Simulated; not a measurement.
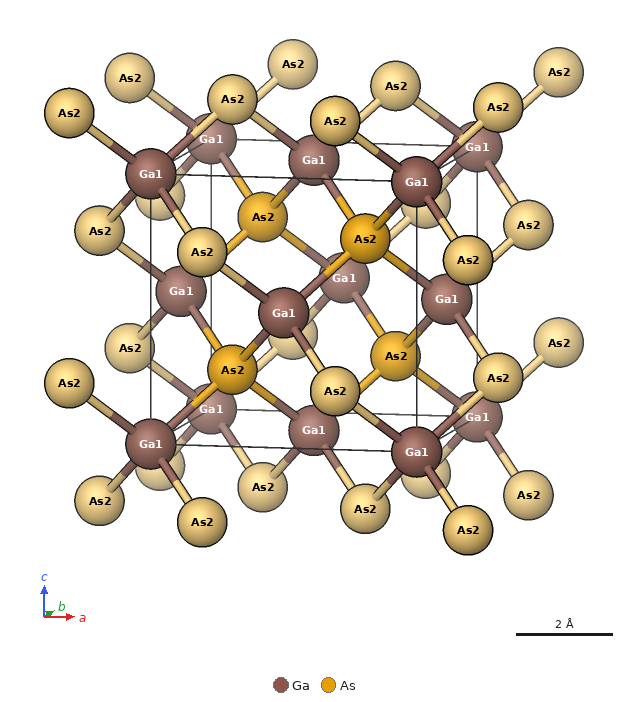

Figure 1. The structure (ball-and-stick view of the cell 4 times as large as that of the calculation, set on its symmetry axes, seen slightly off an axis; neighbours outside the cell are drawn fainter; atoms are numbered from 1 in the order of the input). Near neighbours in the crystal (not all of them lie inside the picture): Ga has 4 As at 2.46 Å; As has 4 Ga at 2.46 Å.

# Run report: GaAs, phonon calculation (part 1 of 2)

The run: phonon calculation of GaAs (2 atoms in the cell). Method and program: DFT, PBEsol, all-electron LAPW, scalar-relativistic; harmonic phonons by finite displacements, no spin polarisation.

The structure derives from an entry of the Crystallography Open Database. It belongs to a series of runs on one base structure; here: volume scaled by 1.015. Figures and captions count atoms from 1; the log counts them from 0 in places.

## Input file
```yaml
crystal:
  lattice:
    - [0.0, 2.84327620349, 2.84327620349]
    - [2.84327620349, 0.0, 2.84327620349]
    - [2.84327620349, 2.84327620349, 0.0]
  atoms:
    - { symbol: Ga, position: [0.0, 0.0, 0.0] }
    - { symbol: As, position: [0.75, 0.75, 0.75] }
kpoints:
  mp_grid: { grid: [8, 8, 8] }
scf:
  occupations: { method: fixed }
hamiltonian:
  xc: pbesol
  pseudopotentials: { kind: all_electron, lapw: { basis_error: 0.001 } }
phonons:
  qmesh: [2, 2, 2]
  qpath:
    path:
      - [0.0, 0.0, 0.0]
      - [-0.5, -0.5, 0.0]
      - [-0.375, -0.375, 0.25]
      - [-0.375, 0.0, 0.375]
      - [0.0, 0.0, 0.0]
      - [0.0, 0.0, 0.5]
      - [-0.5, -0.25, 0.25]
      - [-0.5, -0.5, 0.0]
    npoints: 6
  temperatures: { t_min: 0, t_max: 1000, t_step: 100 }
```

Launch command:
```bash
dft run input.yaml --threads 1 --pin off --max-ram 3072MiB --backend cpu --events-out ev --progress --plain --runs-dir out
```

## What the program printed
```
LAPW: plane waves up to 9.395 Å⁻¹, error target 1.0e-3 eV per atom; small_component_spin mean_spin; Ga in spheres of 1.203 Å, 21 of its electrons in bands, Dirac shells []; As in spheres of 1.186 Å, 23 of its electrons in bands, Dirac shells [] (how accurate: hamiltonian.pseudopotentials.lapw.basis_error, Limitations)
Engine: dft, x86_64-unknown-linux-gnu
Pseudopotentials: kind: all_electron
Pseudopotential: Ga, LAPW, valence charge 21, lapw/all_electron/scalar/gaussian/Ga, Koelling and Harmon's equation, gaussian nucleus
Pseudopotential: As, LAPW, valence charge 23, lapw/all_electron/scalar/gaussian/As, Koelling and Harmon's equation, gaussian nucleus
Functional definition: PBEsol
  exchange = pbesol_x
  correlation = pbesol_c
davidson cushion auto → on  (no smearing: the cushion is to keep the highest requested band from converging to the state above it; pin scf.eigensolver.cushion to override)
Crystal: 4 atoms, lattice volume = 91.943 Å³
Basis set: ecut = 336.27039454479603 eV, 1281 PW (Γ), FFT grids on a1, a2, −a1+a2+a3, exchange–correlation at level 2
Bands: 53, of which v1, the nominal top of the filled ones, is band 44 counted from 1 (43 counted from 0)
Symmetry: 16 space group operations
k-points: 39 of 256 (time reversal used)
Non-local potential: Ga, projectors of the file, none
Non-local potential: As, projectors of the file, none
Initial density: superposition of atomic densities (chi_scale 0.1, normalization cell, long waves kept (reshape's long-wave potential 0.00 eV rms))
Initial wavefunctions: plane waves of lowest kinetic energy (no species holds an atomic orbital)
Functional: x = pbesol(κ = 0.804, μ = 0.12345679012345678), c = pbesol(β = 0.046)
iter 1 solved again at ethr=1.20e-3 eV; its pass at ethr=1.00e-1 eV (dr2=1.06e0 eV) is discarded
SCF iter   1: F=—  HF=-228683.365345 eV  |F-HF|=—  |Δ(HF+E_count)|=         —  Δρ=2.98e-2  dr2=1.06e0  ethr=1.20e-3  ⟨swp⟩=2.0  Hψ=12724  notcnv=0
preconditioner: auto → Resta (q_TF=auto, 2.708 Å⁻¹)  ε∞=3.3  [insulator: Δε(μ)=0.545 eV  Ē_g=15.374 eV  n_scr=36 (ndim 8)  ℏωp=23.2 eV  f_vac=0.123  ε∞_Penn≈3.3]
SCF iter   2: F=—  HF=-228683.092645 eV  |F-HF|=—  |Δ(HF+E_count)|=   2.73e-1  Δρ=1.65e-2  dr2=3.15e-1  ethr=1.20e-3  ⟨swp⟩=2.0  Hψ=6079  notcnv=0
SCF iter   3: F=—  HF=-228683.043148 eV  |F-HF|=—  |Δ(HF+E_count)|=   4.95e-2  Δρ=7.01e-3  dr2=6.37e-2  ethr=3.58e-4  ⟨swp⟩=2.0  Hψ=6077  notcnv=0
SCF iter   4: F=—  HF=-228683.008330 eV  |F-HF|=—  |Δ(HF+E_count)|=   3.48e-2  Δρ=2.37e-3  dr2=9.39e-3  ethr=7.23e-5  ⟨swp⟩=2.2  Hψ=6093  notcnv=0  defer=1
iter 5 solved again at ethr=6.20e-7 eV; its pass at ethr=1.07e-5 eV (dr2=5.46e-4 eV) is discarded
SCF iter   5: F=—  HF=-228683.007804 eV  |F-HF|=—  |Δ(HF+E_count)|=         —  Δρ=6.10e-4  dr2=5.45e-4  ethr=6.20e-7  ⟨swp⟩=2.0  Hψ=10928  notcnv=0
the basis was enlarged: its passes take 120.6 KiB over the memory plan, 1 of 1 planned eigensolver slots
SCF iter   6: F=—  HF=-228683.008295 eV  |F-HF|=—  |Δ(HF+E_count)|=   4.91e-4  Δρ=2.18e-4  dr2=5.11e-5  ethr=6.19e-7  ⟨swp⟩=3.0  Hψ=6716  notcnv=0
SCF iter   7: F=—  HF=-228683.008262 eV  |F-HF|=—  |Δ(HF+E_count)|=   3.35e-5  Δρ=7.46e-5  dr2=4.89e-6  ethr=5.81e-8  ⟨swp⟩=3.1  Hψ=6671  notcnv=0
SCF iter   8: F=—  HF=-228683.008274 eV  |F-HF|=—  |Δ(HF+E_count)|=   1.20e-5  Δρ=1.63e-5  dr2=2.83e-7  ethr=5.56e-9  ⟨swp⟩=3.7  Hψ=6784  notcnv=0
SCF iter   9: F=—  HF=-228683.008274 eV  |F-HF|=—  |Δ(HF+E_count)|=   6.23e-7  Δρ=2.63e-6  dr2=7.32e-9  ethr=3.21e-10  ⟨swp⟩=3.9  Hψ=6808  notcnv=0
SCF iter  10: F=-228683.008274 eV  HF=-228683.008274 eV  |F-HF|=4.07e-10  |Δ(HF+E_count)|=   1.46e-8  Δρ=4.79e-7  dr2=4.34e-10  ethr=8.31e-12  ⟨swp⟩=3.6  Hψ=6780  notcnv=0
SCF 1 converged in 10 iterations: F = -228683.008274 eV  dr2 = 4.34e-10
Symmetry: 1 space group operations
k-points: 132 of 256 (time reversal used)
Initial density: handed on by an earlier stage of this run
Initial wavefunctions: plane waves of lowest kinetic energy (no species holds an atomic orbital; no wavefunctions were taken with the density)
iter 1 solved again at ethr=1.30e-7 eV; its pass at ethr=1.00e-1 eV (dr2=1.15e-4 eV) is discarded
SCF iter   1: F=—  HF=-228683.007847 eV  |F-HF|=—  |Δ(HF+E_count)|=         —  Δρ=2.81e-4  dr2=9.11e-5  ethr=1.30e-7  ⟨swp⟩=5.8  Hψ=57240  notcnv=0
preconditioner: auto → Resta (q_TF=auto, 2.708 Å⁻¹)  ε∞=3.2  [insulator: Δε(μ)=0.301 eV  Ē_g=15.768 eV  n_scr=36 (ndim 8)  ℏωp=23.2 eV  f_vac=0.195  ε∞_Penn≈3.2]
SCF iter   2: F=—  HF=-228683.007827 eV  |F-HF|=—  |Δ(HF+E_count)|=   2.06e-5  Δρ=1.49e-4  dr2=2.22e-5  ethr=1.04e-7  ⟨swp⟩=2.5  Hψ=20638  notcnv=0
iter 3 solved again at ethr=7.65e-10 eV; its pass at ethr=2.53e-8 eV (dr2=6.73e-7 eV) is discarded
SCF iter   3: F=—  HF=-228683.007823 eV  |F-HF|=—  |Δ(HF+E_count)|=   4.18e-6  Δρ=2.75e-5  dr2=6.74e-7  ethr=7.65e-10  ⟨swp⟩=2.0  Hψ=37184  notcnv=0
SCF iter   4: F=—  HF=-228683.007823 eV  |F-HF|=—  |Δ(HF+E_count)|=   1.33e-7  Δρ=4.66e-6  dr2=3.21e-8  ethr=7.65e-10  ⟨swp⟩=3.0  Hψ=21797  notcnv=0
SCF iter   5: F=—  HF=-228683.007823 eV  |F-HF|=—  |Δ(HF+E_count)|=   5.36e-8  Δρ=2.88e-6  dr2=1.14e-8  ethr=3.65e-11  ⟨swp⟩=3.0  Hψ=22152  notcnv=0
SCF iter   6: F=—  HF=-228683.007823 eV  |F-HF|=—  |Δ(HF+E_count)|=   1.34e-9  Δρ=1.25e-6  dr2=2.31e-9  ethr=1.30e-11  ⟨swp⟩=3.0  Hψ=22290  notcnv=0
SCF iter   7: F=-228683.007823 eV  HF=-228683.007823 eV  |F-HF|=1.75e-10  |Δ(HF+E_count)|=  4.07e-10  Δρ=5.44e-7  dr2=4.38e-10  ethr=6.50e-12 (applied; sched 2.62e-12)  ⟨swp⟩=3.0  Hψ=21449  notcnv=0
SCF 2 converged in 7 iterations: F = -228683.007823 eV  dr2 = 4.38e-10
iter 1 solved again at ethr=2.34e-7 eV; its pass at ethr=1.00e-1 eV (dr2=2.06e-4 eV) is discarded
SCF iter   1: F=—  HF=-228683.007845 eV  |F-HF|=—  |Δ(HF+E_count)|=         —  Δρ=3.39e-4  dr2=1.84e-4  ethr=2.34e-7  ⟨swp⟩=5.4  Hψ=56546  notcnv=0
preconditioner: auto → Resta (q_TF=auto, 2.708 Å⁻¹)  ε∞=3.2  [insulator: Δε(μ)=0.302 eV  Ē_g=15.768 eV  n_scr=36 (ndim 8)  ℏωp=23.2 eV  f_vac=0.195  ε∞_Penn≈3.2]
SCF iter   2: F=—  HF=-228683.007797 eV  |F-HF|=—  |Δ(HF+E_count)|=   4.73e-5  Δρ=1.75e-4  dr2=3.95e-5  ethr=2.09e-7  ⟨swp⟩=3.0  Hψ=20822  notcnv=0
iter 3 solved again at ethr=1.50e-9 eV; its pass at ethr=4.49e-8 eV (dr2=1.32e-6 eV) is discarded
SCF iter   3: F=—  HF=-228683.007787 eV  |F-HF|=—  |Δ(HF+E_count)|=   1.02e-5  Δρ=3.70e-5  dr2=1.32e-6  ethr=1.50e-9  ⟨swp⟩=2.0  Hψ=37052  notcnv=0
SCF iter   4: F=—  HF=-228683.007788 eV  |F-HF|=—  |Δ(HF+E_count)|=   3.58e-7  Δρ=8.42e-6  dr2=1.03e-7  ethr=1.50e-9  ⟨swp⟩=3.0  Hψ=21374  notcnv=0
SCF iter   5: F=—  HF=-228683.007787 eV  |F-HF|=—  |Δ(HF+E_count)|=   4.68e-7  Δρ=4.81e-6  dr2=2.46e-8  ethr=1.17e-10  ⟨swp⟩=3.0  Hψ=23161  notcnv=0
SCF iter   6: F=—  HF=-228683.007787 eV  |F-HF|=—  |Δ(HF+E_count)|=   1.33e-8  Δρ=1.33e-6  dr2=1.90e-9  ethr=2.80e-11  ⟨swp⟩=3.0  Hψ=22471  notcnv=0
SCF iter   7: F=-228683.007787 eV  HF=-228683.007787 eV  |F-HF|=2.33e-10  |Δ(HF+E_count)|=   1.54e-9  Δρ=5.21e-7  dr2=2.98e-10  ethr=6.50e-12 (applied; sched 2.16e-12)  ⟨swp⟩=3.0  Hψ=21534  notcnv=0
SCF 3 converged in 7 iterations: F = -228683.007787 eV  dr2 = 2.98e-10
Basis set: ecut = 336.27039454479603 eV, 1273 PW (Γ), FFT grids on a1, a2, −a2+a3, exchange–correlation at level 2
Symmetry: 12 space group operations
k-points: 35 of 256 (time reversal used)
iter 1 solved again at ethr=1.20e-3 eV; its pass at ethr=1.00e-1 eV (dr2=1.06e0 eV) is discarded
SCF iter   1: F=—  HF=-228683.365343 eV  |F-HF|=—  |Δ(HF+E_count)|=         —  Δρ=2.98e-2  dr2=1.06e0  ethr=1.20e-3  ⟨swp⟩=2.0  Hψ=11390  notcnv=0
preconditioner: auto → Resta (q_TF=auto, 2.708 Å⁻¹)  ε∞=3.3  [insulator: Δε(μ)=0.545 eV  Ē_g=15.371 eV  n_scr=28 (ndim 8)  ℏωp=23.2 eV  f_vac=0.123  ε∞_Penn≈3.3]
SCF iter   2: F=—  HF=-228683.092656 eV  |F-HF|=—  |Δ(HF+E_count)|=   2.73e-1  Δρ=1.65e-2  dr2=3.15e-1  ethr=1.20e-3  ⟨swp⟩=2.0  Hψ=5451  notcnv=0
SCF iter   3: F=—  HF=-228683.043154 eV  |F-HF|=—  |Δ(HF+E_count)|=   4.95e-2  Δρ=7.01e-3  dr2=6.37e-2  ethr=3.58e-4  ⟨swp⟩=2.0  Hψ=5447  notcnv=0
SCF iter   4: F=—  HF=-228683.008330 eV  |F-HF|=—  |Δ(HF+E_count)|=   3.48e-2  Δρ=2.37e-3  dr2=9.39e-3  ethr=7.24e-5  ⟨swp⟩=2.1  Hψ=5453  notcnv=0
iter 5 solved again at ethr=6.21e-7 eV; its pass at ethr=1.07e-5 eV (dr2=5.46e-4 eV) is discarded
SCF iter   5: F=—  HF=-228683.007804 eV  |F-HF|=—  |Δ(HF+E_count)|=         —  Δρ=6.10e-4  dr2=5.45e-4  ethr=6.21e-7  ⟨swp⟩=2.0  Hψ=9798  notcnv=0
the basis was enlarged: its passes take 120.6 KiB over the memory plan, 1 of 1 planned eigensolver slots
SCF iter   6: F=—  HF=-228683.008295 eV  |F-HF|=—  |Δ(HF+E_count)|=   4.92e-4  Δρ=2.18e-4  dr2=5.12e-5  ethr=6.20e-7  ⟨swp⟩=3.1  Hψ=6026  notcnv=0
SCF iter   7: F=—  HF=-228683.008262 eV  |F-HF|=—  |Δ(HF+E_count)|=   3.36e-5  Δρ=7.47e-5  dr2=4.90e-6  ethr=5.81e-8  ⟨swp⟩=3.2  Hψ=5979  notcnv=0
SCF iter   8: F=—  HF=-228683.008274 eV  |F-HF|=—  |Δ(HF+E_count)|=   1.20e-5  Δρ=1.63e-5  dr2=2.84e-7  ethr=5.57e-9  ⟨swp⟩=3.8  Hψ=6085  notcnv=0
SCF iter   9: F=—  HF=-228683.008274 eV  |F-HF|=—  |Δ(HF+E_count)|=   6.25e-7  Δρ=2.64e-6  dr2=7.34e-9  ethr=3.22e-10  ⟨swp⟩=4.0  Hψ=6105  notcnv=0
SCF iter  10: F=-228683.008274 eV  HF=-228683.008274 eV  |F-HF|=2.62e-10  |Δ(HF+E_count)|=   1.49e-8  Δρ=4.80e-7  dr2=4.36e-10  ethr=8.34e-12  ⟨swp⟩=3.8  Hψ=6079  notcnv=0
SCF 4 converged in 10 iterations: F = -228683.008274 eV  dr2 = 4.36e-10
Symmetry: 2 space group operations
k-points: 78 of 256 (time reversal used)
iter 1 solved again at ethr=1.58e-7 eV; its pass at ethr=1.00e-1 eV (dr2=1.39e-4 eV) is discarded
SCF iter   1: F=—  HF=-228683.007847 eV  |F-HF|=—  |Δ(HF+E_count)|=         —  Δρ=2.83e-4  dr2=1.17e-4  ethr=1.58e-7  ⟨swp⟩=5.2  Hψ=33579  notcnv=0
preconditioner: auto → Resta (q_TF=auto, 2.708 Å⁻¹)  ε∞=3.2  [insulator: Δε(μ)=0.301 eV  Ē_g=15.764 eV  n_scr=28 (ndim 8)  ℏωp=23.2 eV  f_vac=0.196  ε∞_Penn≈3.2]
SCF iter   2: F=—  HF=-228683.007822 eV  |F-HF|=—  |Δ(HF+E_count)|=   2.52e-5  Δρ=1.48e-4  dr2=2.21e-5  ethr=1.33e-7  ⟨swp⟩=3.0  Hψ=12423  notcnv=0
iter 3 solved again at ethr=1.89e-9 eV; its pass at ethr=2.51e-8 eV (dr2=1.66e-6 eV) is discarded
SCF iter   3: F=—  HF=-228683.007818 eV  |F-HF|=—  |Δ(HF+E_count)|=   3.84e-6  Δρ=4.02e-5  dr2=1.66e-6  ethr=1.89e-9  ⟨swp⟩=2.0  Hψ=21752  notcnv=0
SCF iter   4: F=—  HF=-228683.007818 eV  |F-HF|=—  |Δ(HF+E_count)|=   7.17e-8  Δρ=1.21e-5  dr2=2.04e-7  ethr=1.89e-9  ⟨swp⟩=3.0  Hψ=12907  notcnv=0
SCF iter   5: F=—  HF=-228683.007817 eV  |F-HF|=—  |Δ(HF+E_count)|=   3.20e-7  Δρ=5.18e-6  dr2=3.81e-8  ethr=2.31e-10  ⟨swp⟩=3.0  Hψ=12683  notcnv=0
SCF iter   6: F=—  HF=-228683.007817 eV  |F-HF|=—  |Δ(HF+E_count)|=   1.23e-8  Δρ=1.78e-6  dr2=4.64e-9  ethr=4.33e-11  ⟨swp⟩=3.0  Hψ=13229  notcnv=0
SCF iter   7: F=—  HF=-228683.007817 eV  |F-HF|=—  |Δ(HF+E_count)|=   3.67e-9  Δρ=5.36e-7  dr2=4.21e-10  ethr=6.74e-12 (applied; sched 5.28e-12)  ⟨swp⟩=3.0  Hψ=13320  notcnv=0
SCF iter   8: F=-228683.007817 eV  HF=-228683.007817 eV  |F-HF|=8.73e-11  |Δ(HF+E_count)|=  6.69e-10  Δρ=2.03e-7  dr2=4.40e-11  ethr=6.19e-12 (applied; sched 1.00e-12)  ⟨swp⟩=2.3  Hψ=12175  notcnv=0
SCF 5 converged in 8 iterations: F = -228683.007817 eV  dr2 = 4.40e-11
iter 1 solved again at ethr=1.55e-7 eV; its pass at ethr=1.00e-1 eV (dr2=1.37e-4 eV) is discarded
```

The PBEsol phonon run behind this needed 31 min (wall time) on one thread of Intel Xeon Platinum 8259CL (Skylake/Cascade Lake), with a peak memory of 1.4 GiB. The host was shared, and the program was a development build.
